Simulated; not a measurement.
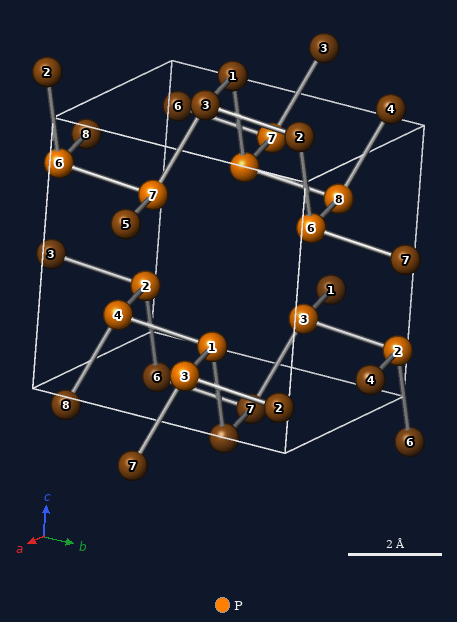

The structure (ball-and-stick view of the cell of the calculation, seen slightly off an axis; neighbours outside the cell are drawn fainter; atoms are numbered from 1 in the order of the input). An atom can appear more than once, as a periodic image.

**P: single-point calculation**

P (Cmce, 8 atoms in the cell), computed with DFT PBE, scalar-relativistic, plane waves, PAW, no spin polarisation.

The structure derives from an entry of the Crystallography Open Database. It belongs to a series of runs on one base structure; here: band edges sought over the zone. Figures and captions count atoms from 1; the log counts them from 0 in places.

The input
```yaml
crystal:
  lattice:
    - [3.310432478, 0.0, -4.5577727481]
    - [3.310432478, 0.0, 4.5577727481]
    - [-1.655216239, -5.6427178935, 0.0]
  atoms:
    - { symbol: P, position: [0.5901752688, 0.5038955097, 0.1881415571] }
    - { symbol: P, position: [0.0901752688, 0.0038955097, 0.1881415571] }
    - { symbol: P, position: [0.0038955097, 0.5901752688, 0.1881415571] }
    - { symbol: P, position: [0.5038955097, 0.0901752688, 0.1881415571] }
    - { symbol: P, position: [0.4098247312, 0.4961044903, 0.8118584429] }
    - { symbol: P, position: [0.9098247312, 0.9961044903, 0.8118584429] }
    - { symbol: P, position: [0.9961044903, 0.4098247312, 0.8118584429] }
    - { symbol: P, position: [0.4961044903, 0.9098247312, 0.8118584429] }
basis:
  ecutwfc: 420
kpoints:
  mp_grid: { grid: [8, 8, 6] }
  band_path: { path: [VBM, CBM], npoints: 2 }
hamiltonian:
  xc: pbe
scf:
  occupations: { method: gaussian, width: 0.1 }
output:
  forces: true
  stress: true
  eigenvalues: true
checkpoint:
  read: start.run
  write: ck
  compress: false
  write_wavefunctions: false
  write_every: 100000
```

Launch command:
```bash
dft run input.yaml --threads 1 --pin off --max-ram 2560MiB --backend cpu --events-out ev --progress --plain --runs-dir out
```

Output
```
Engine: dft, x86_64-unknown-linux-gnu
Pseudopotentials: kind: paw
Pseudopotential: P, paw, valence charge 5, recommended cutoff 420 eV (normal), P.paw
Functional definition: PBE
  parameter kappa = 0.804
  parameter beta = 0.06672455060314922
  exchange = pbe_x(kappa = kappa, mu = beta*pi^2/3)
  correlation = pbe_c(beta = beta)
Crystal: 8 atoms, lattice volume = 170.277 Å³
Basis set: ecut = 420 eV, 3357 PW (Γ), exchange–correlation on 80×80×80 points (8 copies of the dense FFT grid, shifted against one another)
Bands: 28, of which v1, the nominal top of the filled ones, is band 20 counted from 1 (19 counted from 0)
Symmetry: 8 space group operations
Space group: Cmce (ITA 64), of the structure as read, at distance tolerance 5.5e-5 Å
k-points: 114 of 384
Non-local potential: P, projectors of the file, l = 0: 2, l = 1: 2, l = 2: 2
PAW form: soft (Blöchl's): semilocal exchange-correlation on the pseudo side does not see the compensation charge
PAW one-centre angular grid: P, 110 points (default); XC on 64 Gauss nodes
Initial density: read from a saved state, or passed on in memory by an earlier SCF of this step, an earlier step, the calling program or the single point that the run made first
Initial wavefunctions: pseudopotential atomic-orbital guess
Functional: x = pbe(κ = 0.804, μ = 0.2195149727645171), c = pbe(β = 0.06672455060314922)
iter 1 solved again at ethr=1.70e-6 eV; its pass at ethr=3.10e-3 eV (dr2=6.80e-4 eV) is discarded
SCF iter   1: F=—  HF=-6045.396451 eV  |F-HF|=—  |Δ(HF+E_count)|=         —  Δρ=1.23e-6  dr2=1.51e-9  ethr=1.70e-6  ⟨swp⟩=3.3  Hψ=29606  notcnv=0
eigensolver tolerance schedule: the retry pair's looser diagonalisation over-reported the residual by 449460.20 of it (diagonalisation noise at an unbounded share of the residual, at the tolerance the schedule requests for it); recorded, not acted on — ethr = c·dr2/N_el stays at c = 1.0e-1
preconditioner: auto → Resta (q_TF=auto, 2.143 Å⁻¹)  ε∞=5.2  [insulator: Δε(μ)=0.122 eV  Ē_g=8.790 eV  σ=0.100 eV  W_gap=0.61  n_scr=24 (ndim 8)  ℏωp=18.0 eV  f_vac=0.000  D(μ)=0.04/eV (n_scr^D=0)  ε∞_Penn≈5.2]
SCF iter   2: F=—  HF=-6045.396452 eV  |F-HF|=—  |Δ(HF+E_count)|=   5.21e-7  Δρ=6.49e-7  dr2=5.63e-10  ethr=3.78e-12  ⟨swp⟩=12.0  Hψ=20553  notcnv=0
SCF iter   3: F=-6045.396452 eV  HF=-6045.396452 eV  |F-HF|=1.59e-10  |Δ(HF+E_count)|=  1.27e-10  Δρ=4.43e-7  dr2=3.01e-10  ethr=1.41e-12  ⟨swp⟩=1.0  Hψ=6841  notcnv=0
SCF 1 converged in 3 iterations: F = -6045.396452 eV  dr2 = 3.01e-10
  greatest PAW one-centre occupation: 0.810 electrons in one spin orbital (limit 2), on the P atom at site 7 (counted from 0), in its partial waves of l = 0
NSCF: frozen V_eff on 68 k-points
NSCF: frozen V_eff on 68 k-points
NSCF: frozen V_eff on 68 k-points
NSCF: frozen V_eff on 68 k-points
NSCF: frozen V_eff on 10 k-points
NSCF: frozen V_eff on 12 k-points
NSCF: frozen V_eff on 23 k-points
NSCF: frozen V_eff on 5 k-points
NSCF: frozen V_eff on 14 k-points
NSCF: frozen V_eff on 12 k-points
NSCF: frozen V_eff on 9 k-points
NSCF: frozen V_eff on 17 k-points
NSCF: frozen V_eff on 11 k-points
NSCF: frozen V_eff on 12 k-points
NSCF: frozen V_eff on 10 k-points
NSCF: frozen V_eff on 4 k-points
NSCF: frozen V_eff on 18 k-points
NSCF: frozen V_eff on 14 k-points
NSCF: frozen V_eff on 6 k-points
NSCF: frozen V_eff on 12 k-points
NSCF: frozen V_eff on 4 k-points
NSCF: frozen V_eff on 3 k-points
SCF converged after 3 iterations
Free energy (F): -6045.396452 eV
Harris-Foulkes:  -6045.396452 eV  (|F-HF|=1.59e-10)
Internal energy: -6045.396249 eV  (E = F + TS)
E sigma→0 (E₀):  -6045.396350 eV
Entropy (-TS):   -0.000203 eV (-0.025 meV/atom)
Fermi energy:    6.345318 eV
--- Per-component energies (eV) ---
  E_band       = -13.556348
  E_kinetic    = 557.041808
  E_local      = -733.380202  (includes V_loc(G=0)·N_el)
  E_nonlocal   = 270.993669
  E_hartree    = 216.874866
  E_xc         = -488.718064
  E_vxc        = -481.793431  (∫ρ·V_xc dr)
  E_paw        = -4554.551588  (= ΣΔE_a)
  E_vpaw       = -60.168081  (= ΣTr[D̂ρ^β])
  E_aug_tail   = 0.000025  (compensation charges beyond the density's cutoff)
  E_ewald      = -1313.656762
  E_smearing   = -0.000203  (= −TS)
  E_closure    = 0.000000  (closes the sum)
  Σ components = -6045.396452   (vs F -6045.396452, Δ=0.00e0)
--- Forces (eV/Å), atoms counted from 1 ---
  atom   1  P      0.00000201    -0.00516920    -0.00720603
  atom   2  P      0.00000201    -0.00516920    -0.00720603
  atom   3  P      0.00000201    -0.00516920     0.00720603
  atom   4  P      0.00000201    -0.00516920     0.00720603
  atom   5  P     -0.00000201     0.00516920     0.00720603
  atom   6  P     -0.00000201     0.00516920     0.00720603
  atom   7  P     -0.00000201     0.00516920    -0.00720603
  atom   8  P     -0.00000201     0.00516920    -0.00720603
  max |Σ_I F_I| component: 2.78e-17 eV/Å
--- Stress (GPa, compression-positive) ---
       -0.051347      -0.000180      -0.000000
       -0.000180       0.047864       0.000000
       -0.000000       0.000000      -0.002757
  P = ⅓ Tr σ = -0.0021 GPa (-0.021 kbar)
--- Band table (eV; the first three rows and the last of 114) ---
  k-point 0: bands = ["-9.2082", "-6.5515", "-5.9923", "-5.9923", "-3.9984", "-3.9984", "-3.3101", "-0.1870", "0.8664", "0.8664", "1.1299", "1.1299", "1.3274", "1.5390", "2.4765", "3.6669", "3.9799", "4.5885", "4.5885", "5.2940", "7.0180", "7.4875", "8.0855", "8.0855", "8.3580", "9.1759", "9.7739", "9.7739"]
  k-point 1: bands = ["-9.1845", "-6.6128", "-5.9923", "-5.9923", "-3.9982", "-3.9982", "-3.2951", "-0.0797", "0.7993", "0.7993", "1.2144", "1.2144", "1.2152", "1.4610", "2.4576", "3.7967", "4.0111", "4.5318", "4.5318", "5.5304", "7.0586", "7.4341", "8.2360", "8.2360", "8.4080", "9.1551", "9.7716", "9.7716"]
  k-point 2: bands = ["-9.1344", "-6.7355", "-5.9923", "-5.9923", "-3.9982", "-3.9982", "-3.2643", "0.1910", "0.7993", "0.7993", "1.0115", "1.2058", "1.2144", "1.2144", "2.4215", "4.0717", "4.2558", "4.5318", "4.5318", "6.0206", "6.8126", "7.3432", "8.2360", "8.2360", "8.4864", "9.1154", "9.7716", "9.7716"]
  k-point 113: bands = ["-8.0008", "-8.0008", "-6.3620", "-6.3620", "-3.6576", "-3.6576", "-2.8349", "-2.8349", "0.9563", "0.9563", "3.0790", "3.0790", "3.2539", "3.2539", "3.5047", "3.5047", "3.8079", "3.8079", "4.5037", "4.5037", "7.0412", "7.0412", "7.8148", "7.8148", "7.8184", "7.8184", "8.8458", "8.8458"]
```

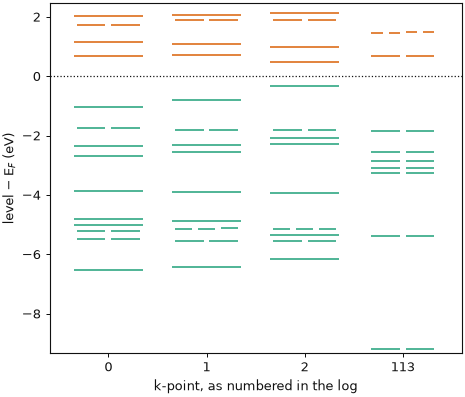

Kohn–Sham levels near the Fermi level (dotted) at the few k-points that the log prints; levels within 0.02 eV of each other stand side by side. Among these points the highest filled and lowest empty levels are 0.79 eV apart; the gap on the full mesh, 0.12 eV, has an edge at a point that isn't printed.

Key numbers

```json
{"quantity": "outcome", "value": "converged"}
{"quantity": "space group (tolerance 0.01 Å)", "value": "Cmce (64)"}
{"quantity": "electrons treated", "value": "40"}
{"quantity": "free energy", "value": "−6045.3965 eV"}
{"quantity": "Fermi energy", "value": "6.345 eV"}
{"quantity": "gap on the k-point mesh", "value": "0.12 eV"}
{"quantity": "gap on the band path", "value": "0.12 eV"}
{"quantity": "pressure", "value": "0.00 GPa"}
{"quantity": "largest force (length of the vector)", "value": "0.009 eV/Å"}
{"quantity": "hardware", "value": "1 thread of Intel Xeon @ 2.50GHz (Skylake/Cascade Lake), 189 GiB of memory available, shared host"}
{"quantity": "wall time", "value": "2.8 min"}
{"quantity": "peak memory", "value": "0.65 GiB"}
```
